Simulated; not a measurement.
# NH3S (triplet): wave-function methods side by side at distance N1–H4 along a hydrogen transfer = 1.637 Å, cc-pVDZ

Aim: climb from Hartree-Fock through coupled cluster and multireference methods for NH3S (triplet) at one geometry and basis, and see what each rung misses.

Computed with an electronic-structure code, Gaussian basis. Level: cc-pVDZ, core rule «outside noble gas», up to 6 orbitals frozen.

The runs, in order: UHF; CCSD(T) on ROHF; CCSD(T) on UHF; BCCD(T) on ROHF; CISD; CCSDT(Q) on ROHF; CCSDT(Q) on UHF; CASSCF and MRCISD+Q, 4 electrons in 4 orbitals; CASSCF and NEVPT2, 4 electrons in 4 orbitals; CASSCF and NEVPT2, 14 electrons in 11 orbitals.

9 further runs of the same task are left out: 1 for a mislabelled method, 8 that didn't finish.

## (1) The system

The geometry derives from fragments relaxed apart (PBE0/def2-TZVP) and kept rigid, so it is no stationary point. A hydrogen atom is moved between rigid fragments.

5 atoms, charge 0, spin multiplicity 3.

Atoms are counted from 1 here; the program's logs count them from 0.

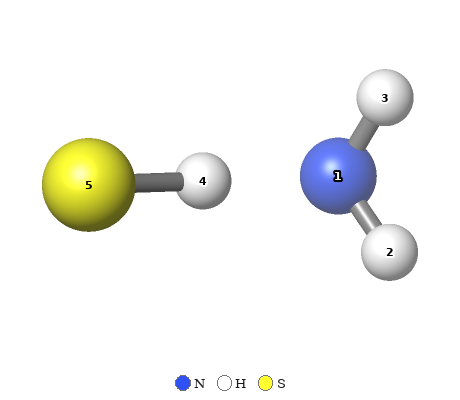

The geometry (nitrogen blue, hydrogen white, sulfur yellow); atoms are numbered from 1 in the order of the file.

As a file:

```xyz
5
charge 0, multiplicity 3
N    -1.99185   -0.01161   -0.01807
H    -2.28913    0.95622   -0.01807
H    -2.28913   -0.41391    0.86219
H    -0.35485   -0.01161   -0.01807
S     1.02515   -0.01161   -0.01807
```

In the tables R marks a restricted open-shell determinant and U an unrestricted one; 'pair' is the active space of 4 electrons in 4 orbitals; 'valence' is the active space of 14 electrons in 11 orbitals; energies count from the table's Hartree-Fock row.

## (2) UHF

The input, in.yaml:

```yaml
crystal:
  periodic: [false, false, false]
  atoms:
    - {symbol: N, position_ang: [-1.991848, -0.011611, -0.018071]}
    - {symbol: H, position_ang: [-2.289128, 0.956222, -0.018071]}
    - {symbol: H, position_ang: [-2.289127, -0.413910, 0.862188]}
    - {symbol: H, position_ang: [-0.354848, -0.011611, -0.018072]}
    - {symbol: S, position_ang: [1.025152, -0.011610, -0.018072]}
basis:
  gaussian: {orbitals: cc-pVDZ}
magnetization: {spin_polarized: true, initial_magnetization: 2}
hamiltonian: {xc: hf}
output: {orbitals: {seedname: orbitals}}
```

Run with:

```
$ dft run in.yaml --threads 1 --pin off --events-out ev --progress --plain --max-ram 2393MiB
```

Output:

```text
Functional definition: HF
  name "HF"
  cite "Fock, Z. Phys. 61, 126 (1930) doi:10.1007/BF01340294"
  parent pbe
  exchange = exact_x
  correlation = 0
463 factors; integrals over basis functions are off by at most 1.5e-3 eV
mean field evaluation 1: about -12338.7457 eV, gradient 2.4e1 eV
mean field evaluation 2: about -12338.7468 eV, gradient 2.4e1 eV
mean field evaluation 4: about -12343.0919 eV, gradient 6.0e0 eV
mean field evaluation 8: about -12344.3213 eV, gradient 2.2e-1 eV
mean field evaluation 16: about -12344.3213 eV, gradient 5.4e-1 eV
mean field evaluation 32: about -12344.3369 eV, gradient 2.3e-2 eV
mean field evaluation 64: about -12344.3224 eV, gradient 3.4e-2 eV
mean field evaluation 96: about -12342.1640 eV, gradient 3.7e0 eV
mean field evaluation 128: about -12340.7208 eV, gradient 2.3e1 eV
mean field -12344.33690697 eV, -453.6460140391 hartree, gradient 1.1e-6 eV, S^2 2.019830; 2 other end points of the search recorded, 0 dependent functions left out
reference -12344.33690697 eV, -453.6460140391 hartree; 14, 12 occupied and 33, 35 virtual orbitals, 463 factors
Total energy: -12344.33690697 eV, -453.6460140391 hartree
```

It took 0.87 s on 1 thread of Arm Neoverse V2, shared host.

From the report: ⟨S²⟩ of the determinant 2.020 (pure triplet: 2.00).

## (3) CCSD(T) on ROHF

Edit in.yaml of step 2 so:

```diff
@@ -10,4 +10,3 @@
   gaussian: {orbitals: cc-pVDZ}
-magnetization: {spin_polarized: true, initial_magnetization: 2}
-hamiltonian: {xc: hf}
-output: {orbitals: {seedname: orbitals}}
+magnetization: {spin_polarized: false, initial_magnetization: 2}
+correlation: {method: ccsd_t, electrons: outside_noble_gas}
```

Launched as before.

Output:

```text
Functional definition: HF
  name "HF"
  cite "Fock, Z. Phys. 61, 126 (1930) doi:10.1007/BF01340294"
  parent pbe
  exchange = exact_x
  correlation = 0
463 factors; integrals over basis functions are off by at most 1.5e-3 eV
mean field evaluation 1: about -12337.2133 eV, gradient 3.8e1 eV
mean field evaluation 2: about -12337.2137 eV, gradient 3.9e1 eV
mean field evaluation 4: about -12338.5155 eV, gradient 2.7e1 eV
mean field evaluation 8: about -12343.7505 eV, gradient 9.5e0 eV
mean field evaluation 16: about -12344.0793 eV, gradient 5.2e-3 eV
mean field evaluation 32: about -12344.0934 eV, gradient 2.8e-3 eV
mean field evaluation 64: about -12336.1841 eV, gradient 2.2e1 eV
mean field evaluation 96: about -12344.0793 eV, gradient 1.5e-6 eV
mean field evaluation 128: about -12344.0934 eV, gradient 7.8e-2 eV
mean field evaluation 160: about -12344.0793 eV, gradient 1.4e-4 eV
mean field evaluation 192: about -12344.0792 eV, gradient 7.0e-2 eV
mean field evaluation 224: about -12344.0790 eV, gradient 2.6e-1 eV
mean field evaluation 256: about -12325.8092 eV, gradient 7.6e0 eV
mean field evaluation 288: about -12343.9060 eV, gradient 3.3e0 eV
mean field evaluation 320: about -12339.0407 eV, gradient 1.3e1 eV
mean field evaluation 352: about -12336.8354 eV, gradient 3.6e-2 eV
mean field evaluation 384: about -12336.2741 eV, gradient 1.2e-3 eV
mean field evaluation 416: about -12342.2979 eV, gradient 4.9e0 eV
mean field evaluation 448: about -12340.4995 eV, gradient 5.9e0 eV
mean field -12344.09336293 eV, -453.6370639606 hartree, gradient 4.8e-7 eV, S^2 2.000000; 11 other end points of the search recorded, 0 dependent functions left out
mean field evaluation 480: about -12344.3293 eV, gradient 2.6e-2 eV
mean field evaluation 512: about -12344.3226 eV, gradient 2.7e-3 eV
determinant -12344.09336293 eV, -453.6370639606 hartree, with singles and doubles -12352.57601040 eV, -453.9487955054 hartree
determinant -12344.07932807 eV, -453.6365481891 hartree, with singles and doubles -12352.56193791 eV, -453.9482783510 hartree
determinant -12344.09336293 eV, -453.6370639606 hartree, with singles and doubles -12352.57793897 eV, -453.9488663792 hartree
determinant -12344.07932807 eV, -453.6365481891 hartree, with singles and doubles -12352.56376501 eV, -453.9483454957 hartree
mean field evaluation 544: about -12344.0934 eV, gradient 2.1e-6 eV
6 core orbitals not correlated: weight in the atoms' cores, before any rotation towards them, 1.000 or more for the frozen orbitals, at most 0.000 for the correlated occupied ones
reference -12344.09336293 eV, -453.6370639606 hartree; 8, 6 occupied and 33, 35 virtual orbitals, 463 factors
second order -7.29078606 eV of doubles, -0.15266329 eV of singles
cycle   1  -8.48457327 eV  change    2.8e-6 eV  update   2.8e-6
perturbative correction -0.16628797 eV, -0.0061109704 hartree
Total energy: -12352.74422417 eV, -453.9549772474 hartree
```

It took 5.5 s on 1 thread of Arm Neoverse V2, shared host.

From the report: correlation -8.6509 eV; T1 0.021; largest double amplitude 0.04.

## (4) CCSD(T) on UHF

Edit in.yaml of step 3 so:

```diff
@@ -10,3 +10,3 @@
   gaussian: {orbitals: cc-pVDZ}
-magnetization: {spin_polarized: false, initial_magnetization: 2}
+magnetization: {spin_polarized: true, initial_magnetization: 2}
 correlation: {method: ccsd_t, electrons: outside_noble_gas}
```

Launched as before.

Output:

```text
Functional definition: HF
  name "HF"
  cite "Fock, Z. Phys. 61, 126 (1930) doi:10.1007/BF01340294"
  parent pbe
  exchange = exact_x
  correlation = 0
463 factors; integrals over basis functions are off by at most 1.5e-3 eV
mean field evaluation 1: about -12338.7457 eV, gradient 2.4e1 eV
mean field evaluation 2: about -12338.7468 eV, gradient 2.4e1 eV
mean field evaluation 4: about -12343.0919 eV, gradient 6.0e0 eV
mean field evaluation 8: about -12344.3213 eV, gradient 2.2e-1 eV
mean field evaluation 16: about -12344.3213 eV, gradient 5.4e-1 eV
mean field evaluation 32: about -12344.3368 eV, gradient 3.2e-2 eV
mean field evaluation 64: about -12344.3223 eV, gradient 1.3e-4 eV
mean field evaluation 96: about -12344.3368 eV, gradient 4.9e-3 eV
mean field evaluation 128: about -12344.3223 eV, gradient 1.8e-3 eV
mean field evaluation 160: about -12340.7053 eV, gradient 3.2e0 eV
mean field evaluation 192: about -12342.2325 eV, gradient 1.0e-3 eV
mean field evaluation 224: about -12344.3369 eV, gradient 2.6e-2 eV
mean field evaluation 256: about -12344.3222 eV, gradient 5.8e-2 eV
mean field evaluation 288: about -12337.1065 eV, gradient 6.4e-1 eV
mean field evaluation 320: about -12344.3369 eV, gradient 1.0e-3 eV
mean field evaluation 352: about -12341.0678 eV, gradient 1.3e0 eV
mean field evaluation 384: about -12342.2347 eV, gradient 5.3e-4 eV
mean field -12344.33690697 eV, -453.6460140391 hartree, gradient 3.1e-9 eV, S^2 2.019830; 12 other end points of the search recorded, 0 dependent functions left out
determinant -12344.33690697 eV, -453.6460140391 hartree, with singles and doubles -12352.58186254 eV, -453.9490105676 hartree
determinant -12344.32233167 eV, -453.6454784067 hartree, with singles and doubles -12352.56773746 eV, -453.9484914806 hartree
determinant -12342.23468590 eV, -453.5687588397 hartree, with singles and doubles -12350.53619112 eV, -453.8738335294 hartree
determinant -12342.23252559 eV, -453.5686794496 hartree, with singles and doubles -12350.54559878 eV, -453.8741792547 hartree
determinant -12341.09846839 eV, -453.5270036165 hartree, with singles and doubles -12349.90406963 eV, -453.8506034931 hartree
determinant -12341.01064112 eV, -453.5237760235 hartree, with singles and doubles -12349.32677826 eV, -453.8293884266 hartree
determinant -12344.33690697 eV, -453.6460140391 hartree, with singles and doubles -12352.58308364 eV, -453.9490554423 hartree
determinant -12344.32233167 eV, -453.6454784067 hartree, with singles and doubles -12352.56891546 eV, -453.9485347712 hartree
6 core orbitals not correlated: weight in the atoms' cores, before any rotation towards them, 1.000 or more for the frozen orbitals, at most 0.000 for the correlated occupied ones
reference -12344.33690697 eV, -453.6460140391 hartree; 8, 6 occupied and 33, 35 virtual orbitals, 463 factors
second order -7.18528544 eV of doubles, -0.00000000 eV of singles
cycle   1  -8.24617326 eV  change    3.4e-6 eV  update   2.8e-6
perturbative correction -0.16174731 eV, -0.0059441042 hartree
Total energy: -12352.74482754 eV, -453.9549994211 hartree
```

It took 6.5 s on 1 thread of Arm Neoverse V2, shared host.

From the report: ⟨S²⟩ of the determinant 2.020 (pure triplet: 2.00); correlation -8.4079 eV; T1 0.014; largest double amplitude 0.04.

## (5) BCCD(T) on ROHF

Edit in.yaml of step 4 so:

```diff
@@ -10,3 +10,3 @@
   gaussian: {orbitals: cc-pVDZ}
-magnetization: {spin_polarized: true, initial_magnetization: 2}
-correlation: {method: ccsd_t, electrons: outside_noble_gas}
+magnetization: {spin_polarized: false, initial_magnetization: 2}
+correlation: {method: bccd_t, electrons: outside_noble_gas}
```

Same command.

Output:

```text
Functional definition: HF
  name "HF"
  cite "Fock, Z. Phys. 61, 126 (1930) doi:10.1007/BF01340294"
  parent pbe
  exchange = exact_x
  correlation = 0
463 factors; integrals over basis functions are off by at most 1.5e-3 eV
mean field evaluation 1: about -12337.2133 eV, gradient 3.8e1 eV
mean field evaluation 2: about -12337.2137 eV, gradient 3.9e1 eV
mean field evaluation 4: about -12338.5155 eV, gradient 2.7e1 eV
mean field evaluation 8: about -12343.7505 eV, gradient 9.5e0 eV
mean field evaluation 16: about -12344.0793 eV, gradient 5.2e-3 eV
mean field evaluation 32: about -12344.0934 eV, gradient 2.8e-3 eV
mean field evaluation 64: about -12336.1841 eV, gradient 2.2e1 eV
mean field evaluation 96: about -12344.0793 eV, gradient 1.5e-6 eV
mean field evaluation 128: about -12344.0934 eV, gradient 7.8e-2 eV
mean field evaluation 160: about -12344.0793 eV, gradient 1.4e-4 eV
mean field evaluation 192: about -12344.0792 eV, gradient 7.0e-2 eV
mean field evaluation 224: about -12344.0790 eV, gradient 2.6e-1 eV
mean field evaluation 256: about -12325.8092 eV, gradient 7.6e0 eV
mean field evaluation 288: about -12343.9060 eV, gradient 3.3e0 eV
mean field evaluation 320: about -12339.0407 eV, gradient 1.3e1 eV
mean field evaluation 352: about -12336.8354 eV, gradient 3.6e-2 eV
mean field evaluation 384: about -12336.2741 eV, gradient 1.2e-3 eV
mean field evaluation 416: about -12342.2979 eV, gradient 4.9e0 eV
mean field evaluation 448: about -12340.4995 eV, gradient 5.9e0 eV
mean field -12344.09336293 eV, -453.6370639606 hartree, gradient 4.8e-7 eV, S^2 2.000000; 11 other end points of the search recorded, 0 dependent functions left out
mean field evaluation 480: about -12344.3293 eV, gradient 2.6e-2 eV
mean field evaluation 512: about -12344.3226 eV, gradient 2.7e-3 eV
determinant -12344.09336293 eV, -453.6370639606 hartree, with singles and doubles -12352.57601040 eV, -453.9487955054 hartree
determinant -12344.07932807 eV, -453.6365481891 hartree, with singles and doubles -12352.56193791 eV, -453.9482783510 hartree
determinant -12344.09336293 eV, -453.6370639606 hartree, with singles and doubles -12352.57793897 eV, -453.9488663792 hartree
determinant -12344.07932807 eV, -453.6365481891 hartree, with singles and doubles -12352.56376501 eV, -453.9483454957 hartree
mean field evaluation 544: about -12344.0934 eV, gradient 2.1e-6 eV
6 core orbitals not correlated: weight in the atoms' cores, before any rotation towards them, 1.000 or more for the frozen orbitals, at most 0.000 for the correlated occupied ones
reference -12344.09336293 eV, -453.6370639606 hartree; 8, 6 occupied and 33, 35 virtual orbitals, 463 factors
second order -7.29078606 eV of doubles, -0.15266329 eV of singles
cycle   1  -8.48337134 eV  change    1.2e-3 eV  update   4.2e-3
cycle   2  -8.48271780 eV  change    6.5e-4 eV  update   1.8e-3
cycle   3  -8.48129821 eV  change    1.4e-3 eV  update   9.9e-4
cycle   4  -8.48131174 eV  change   -1.4e-5 eV  update   3.8e-4
cycle   5  -8.48142578 eV  change   -1.1e-4 eV  update   2.3e-4
cycle   6  -8.48141341 eV  change    1.2e-5 eV  update   1.7e-4
cycle   7  -8.48141061 eV  change    2.8e-6 eV  update   1.1e-4
cycle   8  -8.48142826 eV  change   -1.8e-5 eV  update   6.1e-5
cycle   9  -8.48142706 eV  change    1.2e-6 eV  update   2.8e-5
cycle  10  -8.48142534 eV  change    1.7e-6 eV  update   1.1e-5
perturbative correction -0.17027795 eV, -0.0062575992 hartree
Total energy: -12352.74506621 eV, -453.9550081921 hartree
```

Wall time 6.5 s (1 thread of Arm Neoverse V2, shared host).

From the report: correlation -8.6517 eV; largest double amplitude 0.04.

## (6) CISD

Edit in.yaml of step 5 so:

```diff
@@ -11,2 +11,2 @@
 magnetization: {spin_polarized: false, initial_magnetization: 2}
-correlation: {method: bccd_t, electrons: outside_noble_gas}
+correlation: {active_space: {ras: {orbitals: [6, 2, 33], electrons: 14, max_holes: 2, max_particles: 2}, fixed_orbitals: true}}
```

Launched as before.

Output:

```text
Functional definition: HF
  name "HF"
  cite "Fock, Z. Phys. 61, 126 (1930) doi:10.1007/BF01340294"
  parent pbe
  exchange = exact_x
  correlation = 0
463 factors; integrals over basis functions are off by at most 1.5e-3 eV
mean field evaluation 1: about -12337.2133 eV, gradient 3.8e1 eV
mean field evaluation 2: about -12337.2137 eV, gradient 3.9e1 eV
mean field evaluation 4: about -12338.5155 eV, gradient 2.7e1 eV
mean field evaluation 8: about -12343.7505 eV, gradient 9.5e0 eV
mean field evaluation 16: about -12344.0793 eV, gradient 5.2e-3 eV
mean field evaluation 32: about -12344.0934 eV, gradient 2.8e-3 eV
mean field evaluation 64: about -12342.1262 eV, gradient 6.0e0 eV
mean field evaluation 96: about -12344.0933 eV, gradient 7.9e-2 eV
mean field evaluation 128: about -12341.7084 eV, gradient 2.2e1 eV
mean field evaluation 160: about -12343.7024 eV, gradient 3.5e0 eV
mean field evaluation 192: about -12344.0793 eV, gradient 3.7e-4 eV
mean field -12344.09336293 eV, -453.6370639606 hartree, gradient 4.8e-7 eV, S^2 2.000000; 11 other end points of the search recorded, 0 dependent functions left out
reference -12344.09336293 eV, -453.6370639606 hartree; 14, 12 occupied and 33, 35 virtual orbitals, 463 factors
state -12351.86242115 eV, -453.9225715843 hartree
Total energy: -12351.86242115 eV, -453.9225715843 hartree
```

It took 4.5 s on 1 thread of Arm Neoverse V2, shared host.

From the report: 171,031 determinants.

## (7) CCSDT(Q) on ROHF

Edit in.yaml of step 6 so:

```diff
@@ -11,2 +11,2 @@
 magnetization: {spin_polarized: false, initial_magnetization: 2}
-correlation: {active_space: {ras: {orbitals: [6, 2, 33], electrons: 14, max_holes: 2, max_particles: 2}, fixed_orbitals: true}}
+correlation: {method: ccsdt_q, electrons: outside_noble_gas}
```

Same command.

Output:

```text
Functional definition: HF
  name "HF"
  cite "Fock, Z. Phys. 61, 126 (1930) doi:10.1007/BF01340294"
  parent pbe
  exchange = exact_x
  correlation = 0
882 factors; integrals over basis functions are off by at most 1.8e-7 eV
mean field evaluation 1: about -12337.2133 eV, gradient 3.8e1 eV
mean field evaluation 2: about -12337.2138 eV, gradient 3.9e1 eV
mean field evaluation 4: about -12338.5155 eV, gradient 2.7e1 eV
mean field evaluation 8: about -12343.7505 eV, gradient 9.5e0 eV
mean field evaluation 16: about -12344.0794 eV, gradient 5.2e-3 eV
mean field evaluation 32: about -12344.0935 eV, gradient 2.8e-3 eV
mean field evaluation 64: about -12336.1842 eV, gradient 2.2e1 eV
mean field evaluation 96: about -12344.0794 eV, gradient 1.5e-6 eV
mean field evaluation 128: about -12344.0934 eV, gradient 7.8e-2 eV
mean field evaluation 160: about -12344.0794 eV, gradient 1.4e-4 eV
mean field evaluation 192: about -12344.0792 eV, gradient 7.0e-2 eV
mean field evaluation 224: about -12344.0790 eV, gradient 2.6e-1 eV
mean field evaluation 256: about -12325.8095 eV, gradient 7.6e0 eV
mean field evaluation 288: about -12343.9060 eV, gradient 3.3e0 eV
mean field evaluation 320: about -12339.0408 eV, gradient 1.3e1 eV
mean field evaluation 352: about -12336.8354 eV, gradient 3.6e-2 eV
mean field evaluation 384: about -12336.2741 eV, gradient 1.2e-3 eV
mean field evaluation 416: about -12342.2977 eV, gradient 4.9e0 eV
mean field evaluation 448: about -12340.4996 eV, gradient 5.9e0 eV
mean field -12344.09340496 eV, -453.6370655054 hartree, gradient 5.4e-7 eV, S^2 2.000000; 11 other end points of the search recorded, 0 dependent functions left out
mean field evaluation 480: about -12344.3293 eV, gradient 2.6e-2 eV
mean field evaluation 512: about -12344.3227 eV, gradient 2.7e-3 eV
determinant -12344.09340496 eV, -453.6370655054 hartree, with singles and doubles -12352.57605894 eV, -453.9487972894 hartree
determinant -12344.07936975 eV, -453.6365497208 hartree, with singles and doubles -12352.56198575 eV, -453.9482801089 hartree
determinant -12344.09340496 eV, -453.6370655054 hartree, with singles and doubles -12352.57798762 eV, -453.9488681669 hartree
determinant -12344.07936975 eV, -453.6365497208 hartree, with singles and doubles -12352.56381290 eV, -453.9483472557 hartree
mean field evaluation 544: about -12344.0934 eV, gradient 2.1e-6 eV
6 core orbitals not correlated: weight in the atoms' cores, before any rotation towards them, 1.000 or more for the frozen orbitals, at most 0.000 for the correlated occupied ones
reference -12344.09340496 eV, -453.6370655054 hartree; 8, 6 occupied and 33, 35 virtual orbitals, 882 factors
second order -7.29081290 eV of doubles, -0.15266309 eV of singles
cycle   1  -8.20732732 eV  change   -7.6e-1 eV  update   6.7e-2
cycle   2  -8.57998719 eV  change   -3.7e-1 eV  update   2.7e-2
cycle   3  -8.67176087 eV  change   -9.2e-2 eV  update   1.6e-2
cycle   4  -8.66468924 eV  change    7.1e-3 eV  update   8.0e-3
cycle   5  -8.66867119 eV  change   -4.0e-3 eV  update   5.4e-3
cycle   6  -8.67221445 eV  change   -3.5e-3 eV  update   3.2e-3
cycle   7  -8.67217008 eV  change    4.4e-5 eV  update   2.1e-3
cycle   8  -8.67367109 eV  change   -1.5e-3 eV  update   1.4e-3
cycle   9  -8.67403228 eV  change   -3.6e-4 eV  update   8.6e-4
cycle  10  -8.67300275 eV  change    1.0e-3 eV  update   4.8e-4
cycle  11  -8.67338946 eV  change   -3.9e-4 eV  update   2.5e-4
cycle  12  -8.67358062 eV  change   -1.9e-4 eV  update   1.3e-4
cycle  13  -8.67369200 eV  change   -1.1e-4 eV  update   7.2e-5
cycle  14  -8.67373850 eV  change   -4.6e-5 eV  update   3.6e-5
cycle  15  -8.67371705 eV  change    2.1e-5 eV  update   1.9e-5
cycle  16  -8.67370864 eV  change    8.4e-6 eV  update   1.2e-5
cycle  17  -8.67370909 eV  change   -4.5e-7 eV  update   7.3e-6
cycle  18  -8.67371330 eV  change   -4.2e-6 eV  update   4.6e-6
cycle  19  -8.67371629 eV  change   -3.0e-6 eV  update   3.0e-6
cycle  20  -8.67371695 eV  change   -6.7e-7 eV  update   1.9e-6
cycle  21  -8.67371644 eV  change    5.1e-7 eV  update   1.2e-6
perturbative correction -0.01245264 eV, -0.0004576260 hartree
Total energy: -12352.77957405 eV, -453.9562763314 hartree
```

Wall time 54 s (1 thread of Arm Neoverse V2, shared host); peak memory 0.78 GiB.

From the report: correlation -8.6862 eV; T1 0.022; largest double amplitude 0.04.

[end of part 1 of 2]
